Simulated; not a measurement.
## Liquid (Cs,Rb)F at 1100 K (78 atoms): a reference run and its variants

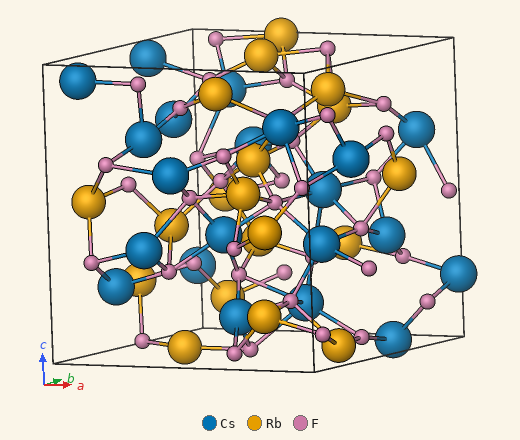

The cell (caesium blue, rubidium orange, fluorine pink). Bonds to atoms that aren't drawn are left out. Some periodic images of atoms are drawn too.

Density of this cell: 3.19 g/cm³. The cell holds 78 atoms: 20 Cs, 19 Rb and 39 F. Its edges and angles: a = 13.773 Å, b = 13.773 Å, c = 13.773 Å, α = 90.0°, β = 90.0°, γ = 90.0°. 78 atoms (20 Cs, 19 Rb, 39 F) placed at random at 3.13 g/cm³, melted at 1600 K for 10 ps at fixed volume with the Lennard-Jones and Coulomb ion parameters for SPC/E (Joung and Cheatham, J. Phys. Chem. B 112, 9020 (2008)), full charges. Snapshot at the end of a hold of 15 ps at 1100 K and zero pressure.

Geometry: as built.

Reference run: Kohn-Sham DFT, PBE, PAW (set soft_2), plane waves, cutoff 420 eV, Γ point, fixed occupations.

- r.m.s. force component: 0.3345 eV/Å
- pressure: -0.1471 GPa
- gap (highest filled to lowest empty level): 3.255 eV
- SCF cycles: 9
- time: 10 s on 8 threads of Intel Xeon 6975P-C (Granite Rapids), shared host

Variants, in no order:
A. charge +1 (smearing 0.025 eV, spin polarised)
B. functional LDA
C. support functions low
D. dispersion D3(BJ)
E. cutoff 300 eV

Q: Order the variants from the smallest to the largest r.m.s. change of the forces.

C, D, E, A, B.

```csv
variant,"Δ force, r.m.s. (meV/Å)",share of r.m.s. force (%)
C. support functions low,0.541,0.162
D. dispersion D3(BJ),2.44,0.731
E. cutoff 300 eV,9.28,2.78
"A. charge +1 (smearing 0.025 eV, spin polarised)",52.3,15.6
B. functional LDA,115,34.5
```

[Logs are printed without paths, hosts, clocks, repeated set-up lines and the standing remarks that a program may print on its own settings, such as how far it seeks lower states.]

[Hosts, paths, dates, database ids (printed as entryN), source tags and the programs' standing remarks are cut or masked in the printed files.]
